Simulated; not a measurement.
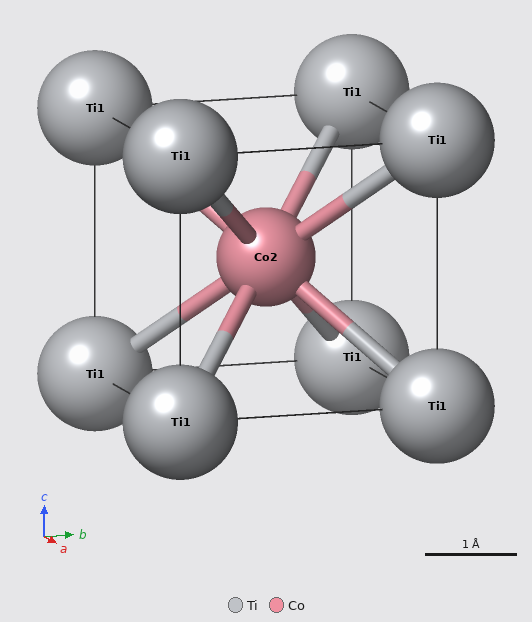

The structure (ball-and-stick view of the cell of the calculation, seen slightly off an axis; atoms are numbered from 1 in the order of the input). An atom can appear more than once, as a periodic image.

TiCo: single-point calculation

TiCo (Pm-3m, 2 atoms in the cell), computed with DFT, PBEsol, plane waves, PAW, spin-polarised.

The structure derives from a Materials Project entry. Figures and captions count atoms from 1; the log counts them from 0 in places.

### The program's output
```
band count auto-derived: 21 (N_el = 29.0; filled up to band 15; 20 by the electrons, moments and atoms)
Engine: dft, aarch64-unknown-linux-gnu
Pseudopotentials: kind: paw
Pseudopotential: Ti, paw, valence charge 12, recommended cutoff 420 eV (normal), Ti.paw
Pseudopotential: Co, paw, valence charge 17, recommended cutoff 420 eV (normal), Co.paw
Functional definition: PBEsol
  exchange = pbesol_x
  correlation = pbesol_c
Crystal: 2 atoms, lattice volume = 26.613 Å³
Basis set: ecut = 420 eV, 485 PW (Γ), exchange–correlation on 40×40×40 points (8 copies of the dense FFT grid, shifted against one another)
Bands: 21, of which v1, the nominal top of the filled ones, is band 15 counted from 1 (14 counted from 0)
Symmetry: 48 space group operations
Space group: Pm-3m (ITA 221), of the structure as read, at distance tolerance 3.0e-5 Å
Magnetic group: BNS 221.92 (UNI 1594), of the structure as read, at distance tolerance 3.0e-5 Å
k-points: 120 of 2744
Non-local potential: Ti, projectors of the file, l = 0: 3, l = 1: 2, l = 2: 3, l = 3: 1
Non-local potential: Co, projectors of the file, l = 0: 3, l = 1: 2, l = 2: 3, l = 3: 1
PAW form: soft (Blöchl's): semilocal exchange-correlation on the pseudo side does not see the compensation charge
PAW frozen core: Ti, regenerated for the run's functional, and the local potential with it (the file was generated under x = pbe(κ = 0.804, μ = 0.2195149727645171), c = pbe(β = 0.06672455060314922))
PAW frozen core: Co, regenerated for the run's functional, and the local potential with it (the file was generated under x = pbe(κ = 0.804, μ = 0.2195149727645171), c = pbe(β = 0.06672455060314922))
PAW one-centre angular grid: Ti, 590 points (default); XC on 64 Gauss nodes
PAW one-centre angular grid: Co, 590 points (default); XC on 64 Gauss nodes
Initial density: superposition of atomic densities (chi_scale 0.1, normalization cell)
Starting moments: Σ|m| = 1.09 μB on 1 of 2 sites
Initial wavefunctions: pseudopotential atomic-orbital guess
Functional: x = pbesol(κ = 0.804, μ = 0.12345679012345678), c = pbesol(β = 0.046)
SCF iter   1: F=—  HF=-7567.997001 eV  |F-HF|=—  |Δ(HF+E_count)|=         —  Δρ=8.83e-2 (↑8.83e-2 ↓3.68e-2)  dr2=2.09e0  dr2_m=3.76e-1  M=0.501 μB ∫|m|=0.673 μB  β_m=0.30  ethr=3.10e-3  ⟨swp⟩=4.3  Hψ=17955  notcnv=0
Mixer restart at iter 1: flushing history
preconditioner: auto → none  [metal: Δε(μ)=0.002 eV  Ē_g=6.088 eV  σ=0.300 eV  W_gap=0.00  n_scr=6 (ndim 8)  ℏωp=26.0 eV  f_vac=0.000  D(μ)=1.99/eV (n_scr^D=26)  sad-step TF]
SCF iter   2: F=—  HF=-7567.232671 eV  |F-HF|=—  |Δ(HF+E_count)|=   7.64e-1  Δρ=4.34e-2 (↑3.64e-2 ↓4.34e-2)  dr2=7.96e-1  dr2_m=2.42e-1  M=0.450 μB ∫|m|=0.629 μB  β_m=0.39  ethr=3.10e-3  ⟨swp⟩=2.1  Hψ=9710  notcnv=0
SCF iter   3: F=—  HF=-7567.751993 eV  |F-HF|=—  |Δ(HF+E_count)|=   5.19e-1  Δρ=3.28e-2 (↑3.28e-2 ↓1.41e-2)  dr2=2.58e-1  dr2_m=8.11e-2  M=0.452 μB ∫|m|=0.650 μB  β_m=0.38  ethr=2.74e-3  ⟨swp⟩=2.1  Hψ=8635  notcnv=0
SCF iter   4: F=—  HF=-7567.761082 eV  |F-HF|=—  |Δ(HF+E_count)|=   9.09e-3  Δρ=3.05e-2 (↑9.82e-3 ↓3.05e-2)  dr2=1.50e-1  dr2_m=8.86e-2  M=0.356 μB ∫|m|=0.544 μB  β_m=0.68  ethr=8.88e-4  ⟨swp⟩=2.0  Hψ=7509  notcnv=0
SCF iter   5: F=—  HF=-7567.999981 eV  |F-HF|=—  |Δ(HF+E_count)|=   2.39e-1  Δρ=1.87e-2 (↑7.85e-3 ↓1.87e-2)  dr2=3.78e-2  dr2_m=3.89e-2  M=0.224 μB ∫|m|=0.376 μB  β_m=0.50  ethr=5.17e-4  ⟨swp⟩=2.0  Hψ=7208  notcnv=0
SCF iter   6: F=—  HF=-7568.032511 eV  |F-HF|=—  |Δ(HF+E_count)|=   3.25e-2  Δρ=1.79e-2 (↑1.79e-2 ↓7.10e-3)  dr2=1.30e-1  dr2_m=7.59e-3  M=0.132 μB ∫|m|=0.243 μB  β_m=0.82  ethr=1.30e-4  ⟨swp⟩=2.0  Hψ=11767  notcnv=0
SCF iter   7: F=—  HF=-7568.030939 eV  |F-HF|=—  |Δ(HF+E_count)|=   1.57e-3  Δρ=1.25e-2 (↑1.25e-2 ↓4.76e-3)  dr2=7.14e-2  dr2_m=4.14e-3  M=0.083 μB ∫|m|=0.153 μB  β_m=0.91  ethr=1.30e-4  ⟨swp⟩=1.5  Hψ=5625  notcnv=0
SCF iter   8: F=—  HF=-7568.024681 eV  |F-HF|=—  |Δ(HF+E_count)|=   6.26e-3  Δρ=3.16e-3 (↑3.16e-3 ↓1.81e-3)  dr2=6.53e-3  dr2_m=1.23e-4  M=0.022 μB ∫|m|=0.045 μB  β_m=0.95  ethr=1.30e-4  ⟨swp⟩=1.6  Hψ=5651  notcnv=0
SCF iter   9: F=—  HF=-7568.024166 eV  |F-HF|=—  |Δ(HF+E_count)|=   5.15e-4  Δρ=4.78e-4 (↑4.78e-4 ↓8.57e-5)  dr2=7.25e-5  dr2_m=1.02e-5  M=0.005 μB ∫|m|=0.013 μB  β_m=0.98  ethr=2.25e-5  ⟨swp⟩=1.1  Hψ=5800  notcnv=0
SCF iter  10: F=—  HF=-7568.024168 eV  |F-HF|=—  |Δ(HF+E_count)|=   2.06e-6  Δρ=1.93e-4 (↑5.14e-5 ↓1.93e-4)  dr2=1.35e-5  dr2_m=1.25e-6  M=0.002 μB ∫|m|=0.005 μB  β_m=0.99  ethr=2.50e-7  ⟨swp⟩=1.9  Hψ=6403  notcnv=0
SCF iter  11: F=—  HF=-7568.024169 eV  |F-HF|=—  |Δ(HF+E_count)|=   1.16e-6  Δρ=7.02e-5 (↑7.02e-5 ↓1.22e-5)  dr2=8.28e-7  dr2_m=3.96e-7  M=0.001 μB ∫|m|=0.002 μB  β_m=0.95  ethr=4.67e-8  ⟨swp⟩=1.8  Hψ=5944  notcnv=0
SCF iter  12: F=—  HF=-7568.024169 eV  |F-HF|=—  |Δ(HF+E_count)|=   1.35e-8  Δρ=3.23e-5 (↑3.23e-5 ↓4.36e-6)  dr2=2.94e-7  dr2_m=4.87e-8  M=0.000 μB ∫|m|=0.001 μB  β_m=0.96  ethr=2.85e-9  ⟨swp⟩=1.6  Hψ=5830  notcnv=0
SCF iter  13: F=—  HF=-7568.024169 eV  |F-HF|=—  |Δ(HF+E_count)|=   1.33e-8  Δρ=7.59e-6 (↑7.59e-6 ↓1.19e-6)  dr2=1.84e-8  dr2_m=2.66e-9  M=0.000 μB ∫|m|=0.000 μB  β_m=0.98  ethr=1.01e-9  ⟨swp⟩=1.5  Hψ=5793  notcnv=0
SCF iter  14: F=—  HF=-7568.024169 eV  |F-HF|=—  |Δ(HF+E_count)|=  3.26e-10  Δρ=5.31e-7 (↑9.97e-8 ↓5.31e-7)  dr2=4.15e-11  dr2_m=1.50e-11  M=0.000 μB ∫|m|=0.000 μB  β_m=0.93  ethr=6.33e-11  ⟨swp⟩=1.5  Hψ=5874  notcnv=0
SCF iter  15: F=-7568.024169 eV  HF=-7568.024169 eV  |F-HF|=4.52e-10  |Δ(HF+E_count)|=  3.37e-11  Δρ=7.79e-7 (↑7.79e-7 ↓6.83e-7)  dr2=4.88e-10  dr2_m=7.24e-13  M=0.000 μB ∫|m|=0.000 μB  ethr=1.00e-12  ⟨swp⟩=1.0  Hψ=11994  notcnv=0
SCF 1 converged in 15 iterations: F = -7568.024169 eV  dr2 = 4.88e-10
  greatest PAW one-centre occupation: 1.000 electrons in one spin orbital (limit 2), on the Co atom at site 1 (counted from 0), in its partial waves of l = 1
Starting moments: Σ|m| = 5 μB on 2 of 2 sites
SCF iter   1: F=—  HF=-7567.161434 eV  |F-HF|=—  |Δ(HF+E_count)|=         —  Δρ=1.94e-1 (↑1.76e-1 ↓1.94e-1)  dr2=5.35e0  dr2_m=7.46e0  M=1.398 μB ∫|m|=1.404 μB  β_m=0.30  ethr=3.10e-3  ⟨swp⟩=4.2  Hψ=17926  notcnv=0
preconditioner: auto → none  [metal: Δε(μ)=0.005 eV  Ē_g=6.890 eV  σ=0.300 eV  W_gap=0.00  n_scr=6 (ndim 8)  ℏωp=26.0 eV  f_vac=0.000  D(μ)=1.77/eV (n_scr^D=18)  sad-step TF]
SCF iter   2: F=—  HF=-7567.454967 eV  |F-HF|=—  |Δ(HF+E_count)|=   2.94e-1  Δρ=1.52e-1 (↑1.52e-1 ↓7.28e-2)  dr2=2.27e0  dr2_m=2.55e0  M=1.657 μB ∫|m|=1.687 μB  β_m=0.30  ethr=3.10e-3  ⟨swp⟩=2.5  Hψ=10287  notcnv=0
SCF iter   3: F=—  HF=-7567.556287 eV  |F-HF|=—  |Δ(HF+E_count)|=   1.01e-1  Δρ=1.21e-1 (↑8.60e-2 ↓1.21e-1)  dr2=1.28e0  dr2_m=2.42e0  M=1.223 μB ∫|m|=1.265 μB  β_m=0.30  ethr=3.10e-3  ⟨swp⟩=2.1  Hψ=8754  notcnv=0
SCF iter   4: F=—  HF=-7567.685677 eV  |F-HF|=—  |Δ(HF+E_count)|=   1.29e-1  Δρ=7.03e-2 (↑7.03e-2 ↓6.17e-2)  dr2=1.02e-1  dr2_m=1.03e0  M=1.251 μB ∫|m|=1.318 μB  β_m=0.30  ethr=3.10e-3  ⟨swp⟩=2.0  Hψ=7434  notcnv=0
SCF iter   5: F=—  HF=-7567.813609 eV  |F-HF|=—  |Δ(HF+E_count)|=   1.28e-1  Δρ=6.84e-2 (↑5.41e-2 ↓6.84e-2)  dr2=2.67e-1  dr2_m=8.69e-1  M=1.028 μB ∫|m|=1.121 μB  β_m=0.30  ethr=3.51e-4  ⟨swp⟩=2.1  Hψ=9140  notcnv=0
SCF iter   6: F=—  HF=-7567.871206 eV  |F-HF|=—  |Δ(HF+E_count)|=   5.76e-2  Δρ=4.52e-2 (↑4.52e-2 ↓4.10e-2)  dr2=1.66e-2  dr2_m=4.51e-1  M=0.990 μB ∫|m|=1.106 μB  β_m=0.30  ethr=3.51e-4  ⟨swp⟩=2.1  Hψ=6902  notcnv=0
SCF iter   7: F=—  HF=-7567.914372 eV  |F-HF|=—  |Δ(HF+E_count)|=   4.32e-2  Δρ=3.71e-2 (↑3.62e-2 ↓3.71e-2)  dr2=7.01e-4  dr2_m=3.27e-1  M=0.889 μB ∫|m|=1.026 μB  β_m=0.30  ethr=5.73e-5  ⟨swp⟩=1.0  Hψ=5412  notcnv=0
SCF iter   8: F=—  HF=-7567.943330 eV  |F-HF|=—  |Δ(HF+E_count)|=   2.90e-2  Δρ=3.06e-2 (↑3.06e-2 ↓2.97e-2)  dr2=4.95e-4  dr2_m=2.22e-1  M=0.821 μB ∫|m|=0.976 μB  β_m=0.30  ethr=2.42e-6  ⟨swp⟩=2.0  Hψ=8217  notcnv=0
SCF iter   9: F=—  HF=-7567.962435 eV  |F-HF|=—  |Δ(HF+E_count)|=   1.91e-2  Δρ=2.72e-2 (↑2.49e-2 ↓2.72e-2)  dr2=3.28e-3  dr2_m=1.65e-1  M=0.752 μB ∫|m|=0.924 μB  β_m=0.30  ethr=1.71e-6  ⟨swp⟩=2.4  Hψ=9186  notcnv=0
Mixer restart at iter 9: flushing history
spin-set hold released at iteration 9 (site moments contracting): the magnetisation degrees of freedom join the quasi-Newton model from the next iteration; the mixer history was flushed
SCF iter  10: F=—  HF=-7567.977685 eV  |F-HF|=—  |Δ(HF+E_count)|=   1.53e-2  Δρ=2.59e-2 (↑2.59e-2 ↓1.60e-2)  dr2=4.40e-2  dr2_m=1.02e-1  M=0.718 μB ∫|m|=0.911 μB  β_m=0.65  ethr=1.71e-6  ⟨swp⟩=2.0  Hψ=9140  notcnv=0
SCF iter  11: F=—  HF=-7568.219793 eV  |F-HF|=—  |Δ(HF+E_count)|=   2.42e-1  Δρ=9.48e-2 (↑3.96e-2 ↓9.48e-2)  dr2=3.97e0  dr2_m=2.41e-1  M=0.456 μB ∫|m|=0.672 μB  β_m=0.12  ethr=1.71e-6  ⟨swp⟩=3.7  Hψ=14355  notcnv=0  recentre
SCF iter  12: F=—  HF=-7567.990094 eV  |F-HF|=—  |Δ(HF+E_count)|=   2.30e-1  Δρ=1.72e-2 (↑1.72e-2 ↓1.67e-2)  dr2=2.19e-4  dr2_m=7.00e-2  M=0.623 μB ∫|m|=0.849 μB  β_m=0.26  ethr=1.71e-6  ⟨swp⟩=3.4  Hψ=14354  notcnv=0
SCF iter  13: F=—  HF=-7568.010072 eV  |F-HF|=—  |Δ(HF+E_count)|=   2.00e-2  Δρ=1.02e-2 (↑1.02e-2 ↓5.57e-3)  dr2=1.20e-2  dr2_m=1.40e-2  M=0.450 μB ∫|m|=0.730 μB  β_m=0.34  ethr=7.56e-7  ⟨swp⟩=2.8  Hψ=10772  notcnv=0
SCF iter  14: F=—  HF=-7568.017360 eV  |F-HF|=—  |Δ(HF+E_count)|=   7.29e-3  Δρ=4.28e-3 (↑4.28e-3 ↓3.15e-3)  dr2=6.36e-4  dr2_m=3.35e-3  M=0.258 μB ∫|m|=0.542 μB  β_m=0.53  ethr=7.56e-7  ⟨swp⟩=3.0  Hψ=10285  notcnv=0
SCF iter  15: F=—  HF=-7568.022867 eV  |F-HF|=—  |Δ(HF+E_count)|=   5.51e-3  Δρ=4.15e-3 (↑4.15e-3 ↓1.75e-3)  dr2=7.45e-3  dr2_m=9.13e-4  M=0.056 μB ∫|m|=0.214 μB  β_m=0.83  ethr=7.56e-7  ⟨swp⟩=3.0  Hψ=11048  notcnv=0
SCF iter  16: F=—  HF=-7568.023480 eV  |F-HF|=—  |Δ(HF+E_count)|=   6.13e-4  Δρ=2.17e-3 (↑1.41e-3 ↓2.17e-3)  dr2=1.35e-3  dr2_m=3.65e-4  M=-0.094 μB ∫|m|=0.102 μB  β_m=0.92  ethr=7.56e-7  ⟨swp⟩=2.6  Hψ=11158  notcnv=0
SCF iter  17: F=—  HF=-7568.023743 eV  |F-HF|=—  |Δ(HF+E_count)|=   2.62e-4  Δρ=2.26e-3 (↑2.26e-3 ↓5.22e-4)  dr2=1.40e-3  dr2_m=2.29e-4  M=-0.100 μB ∫|m|=0.150 μB  β_m=0.87  ethr=7.56e-7  ⟨swp⟩=2.1  Hψ=9311  notcnv=0
SCF iter  18: F=—  HF=-7568.024081 eV  |F-HF|=—  |Δ(HF+E_count)|=   3.39e-4  Δρ=1.64e-3 (↑1.64e-3 ↓6.74e-4)  dr2=1.17e-3  dr2_m=7.13e-5  M=-0.054 μB ∫|m|=0.081 μB  β_m=0.93  ethr=7.56e-7  ⟨swp⟩=2.0  Hψ=7819  notcnv=0
SCF iter  19: F=—  HF=-7568.024174 eV  |F-HF|=—  |Δ(HF+E_count)|=   9.27e-5  Δρ=2.74e-4 (↑2.74e-4 ↓2.65e-4)  dr2=6.27e-5  dr2_m=3.55e-7  M=-0.004 μB ∫|m|=0.005 μB  β_m=0.97  ethr=7.56e-7  ⟨swp⟩=2.1  Hψ=7983  notcnv=0
SCF iter  20: F=—  HF=-7568.024170 eV  |F-HF|=—  |Δ(HF+E_count)|=   3.85e-6  Δρ=2.01e-4 (↑2.01e-4 ↓1.34e-4)  dr2=2.64e-5  dr2_m=3.13e-7  M=0.003 μB ∫|m|=0.005 μB  β_m=0.80  ethr=2.16e-7  ⟨swp⟩=1.5  Hψ=5841  notcnv=0
SCF iter  21: F=—  HF=-7568.024170 eV  |F-HF|=—  |Δ(HF+E_count)|=   5.80e-7  Δρ=1.01e-4 (↑1.01e-4 ↓6.87e-5)  dr2=6.72e-6  dr2_m=7.75e-8  M=0.002 μB ∫|m|=0.002 μB  β_m=0.90  ethr=9.11e-8  ⟨swp⟩=1.0  Hψ=5040  notcnv=0
SCF iter  22: F=—  HF=-7568.024169 eV  |F-HF|=—  |Δ(HF+E_count)|=   2.12e-7  Δρ=1.48e-5 (↑1.48e-5 ↓9.39e-6)  dr2=1.43e-7  dr2_m=2.21e-9  M=0.000 μB ∫|m|=0.000 μB  β_m=0.83  ethr=2.32e-8  ⟨swp⟩=1.1  Hψ=5066  notcnv=0
SCF iter  23: F=-7568.024169 eV  HF=-7568.024169 eV  |F-HF|=9.10e-10  |Δ(HF+E_count)|=   2.30e-9  Δρ=1.09e-6 (↑1.09e-6 ↓8.80e-7)  dr2=1.07e-9  dr2_m=2.53e-11  M=0.000 μB ∫|m|=0.000 μB  ethr=3.45e-10  ⟨swp⟩=2.0  Hψ=8202  notcnv=0
SCF 2 converged in 23 iterations: F = -7568.024169 eV  dr2 = 1.07e-9
WARN: the starting moments were not kept: the SCF closed with an absolute magnetisation of 6.1e-6 μB, where they sum to 1.09 μB in size (1 site). That is at most 0.1 of that sum. Measured as dr2_m measures the in/out step, that magnetisation stands 7.2e-11 eV from none, at or under the dr2_threshold of 1.0e-7 eV: it is no larger than a step whose dr2_m would equal this threshold. The system may hold no moment; this SCF shows only that its start led to no more than that. To try another start: raise the starting moments (crystal.atoms[].spin, magnetization.per_species, magnetization.initial_magnetization, or on a non-collinear deck that types none of these the spinor_matrix: blocks that start its atoms; where the total moment is fixed, keep their sum and leave initial_magnetization as it is; typed ones take the place of any that the run laid by itself, positive ones on a crystal's lanthanoids without a Hubbard term where scf.initial_density.shell_occupations: [] is typed) or, if the notice of its spin-set hold's release reads "site moments contracting" or "site moments show no strong build", lengthen the hold (scf.mixing.spin_hold: { on: { confirm: 4 } }). Each may lead to a state that holds a moment. A second SCF, from the converged charge density, with the starting moments and any scf.initial_density.shell_occupations laid on it anew, would have followed, and was not run: the deck does not ask for one (magnetization.retry_lost_moments is false, the default). To let it run, set magnetization.retry_lost_moments: true and run the deck again, where that key's refused combinations let it; where memory then withholds it, that run's warning says so.
SCF converged after 15 iterations
Magnetization: 0.0000 μB (14.5000 up, 14.5000 down)
Absolute magnetization: 0.0000 μB (∫|ρ↑−ρ↓|, with the PAW one-centre terms)
Spin contamination: 0.0000 ħ² per cell (⟨S²⟩ above its minimum at these occupations)
Per-site moments (μB) at R_I (Å): [(-4.806834249223438e-7, 1.0665577051430772), (5.189554164146596e-6, 1.0665577051430772)]
Free energy (F): -7568.024169 eV
Harris-Foulkes:  -7568.024169 eV  (|F-HF|=4.52e-10)
Internal energy: -7567.331294 eV  (E = F + TS)
E sigma→0 (E₀):  -7567.677732 eV
Entropy (-TS):   -0.692875 eV (-346.438 meV/atom)
Fermi energy:    16.366137 eV
--- Per-component energies (eV) ---
  E_band       = -403.695544
  E_kinetic    = 729.489907
  E_local      = -3886.143378  (includes V_loc(G=0)·N_el)
  E_nonlocal   = 463.815762
  E_hartree    = 1637.805311
  E_xc         = -255.355222
  E_vxc        = -327.220481  (∫ρ·V_xc dr)
  E_paw        = -2505.564219  (= ΣΔE_a)
  E_vpaw       = -659.249421  (= ΣTr[D̂ρ^β])
  E_aug_tail   = 0.000153  (compensation charges beyond the density's cutoff)
  E_ewald      = -3751.707411
  E_core_change = 0.327804  (= ΣΔE_core)
  E_smearing   = -0.692875  (= −TS)
  E_closure    = 0.000000  (closes the sum)
  Σ components = -7568.024169   (vs F -7568.024169, Δ=0.00e0)
--- Forces (eV/Å), atoms counted from 1 ---
  atom   1  Ti    -0.00000000    -0.00000000     0.00000000
  atom   2  Co     0.00000000    -0.00000000    -0.00000000
  max |Σ_I F_I| component: 4.64e-29 eV/Å
--- Stress (GPa, compression-positive) ---
       -7.327524       0.000000       0.000000
        0.000000      -7.327524       0.000000
        0.000000       0.000000      -7.327524
  P = ⅓ Tr σ = -7.3275 GPa (-73.275 kbar)
--- Band table (eV; the first three rows and the last of 240) ---
  k-point 0 ↑: bands = ["-78.2497", "-41.6672", "-41.6672", "-41.6672", "-40.3156", "-16.5285", "-16.5285", "-16.5285", "8.7691", "12.6998", "12.6998", "15.0137", "15.0137", "15.0137", "17.2934", "17.2934", "19.3036", "19.3036", "19.3036", "25.3668", "25.3668"]
  k-point 1 ↑: bands = ["-78.2497", "-41.6691", "-41.6671", "-41.6671", "-40.3131", "-16.5441", "-16.5274", "-16.5274", "8.8707", "12.7450", "12.7459", "15.0062", "15.0062", "15.0318", "17.2414", "17.3132", "19.1584", "19.1584", "19.2811", "24.8799", "25.6117"]
  k-point 2 ↑: bands = ["-78.2495", "-41.6746", "-41.6667", "-41.6667", "-40.3063", "-16.5879", "-16.5243", "-16.5243", "9.1702", "12.8718", "12.8782", "14.9866", "14.9866", "15.0837", "17.0888", "17.3593", "18.7911", "18.7911", "19.2171", "23.7661", "26.2790"]
  k-point 119 ↓: bands = ["-78.2454", "-41.6864", "-41.6864", "-41.6864", "-40.2223", "-16.7599", "-16.7599", "-16.7599", "14.0332", "14.0332", "14.0332", "14.4048", "14.4048", "14.4048", "15.8686", "15.8686", "19.7333", "19.7333", "23.4572", "24.8508", "24.8508"]
```

This output came from the following input.

### Input
```yaml
crystal:
  lattice:
    - [2.9855872881, 0.0, 0.0]
    - [0.0, 2.9855872881, 0.0]
    - [0.0, 0.0, 2.9855872881]
  atoms:
    - { symbol: Ti, position: [0.0, 0.0, 0.0] }
    - { symbol: Co, position: [0.5, 0.5, 0.5], spin: 1.09 }
basis:
  ecutwfc: 420
kpoints:
  mp_grid: { grid: [14, 14, 14] }
hamiltonian:
  xc: pbesol
scf:
  occupations: { method: fermi_dirac, width: 0.3 }
output:
  forces: true
  eigenvalues: true
  stress: true
magnetization:
  spin_polarized: true
```

Run as:
```bash
dft run input.yaml --threads 1 --pin off --max-ram 2560MiB --backend cpu --events-out ev --progress --plain --runs-dir out
```

### Key numbers

```tsv
quantity	value
outcome	converged
space group (tolerance 0.01 Å)	Pm-3m (221)
electrons treated	29
free energy	−7568.0242 eV
Fermi energy	16.366 eV
gap on the k-point mesh	none (metallic)
net moment of the cell	0.00 μB
integrated absolute moment	0.00 μB
pressure	−7.33 GPa
largest force (length of the vector)	under 0.001 eV/Å
hardware	1 thread of Arm Neoverse V2, 24 GiB of memory available, shared host
wall time	23 s
peak memory	0.41 GiB
```

Settings chosen away from the usual ones: scf.occupations.method set to fermi_dirac (from gaussian); scf.occupations.width set to 0.3 (from 0.1). These settings are looser than, or depart from, a standard set-up, so the numbers are not reference values for this system. The program warns: some starting moments were not kept.
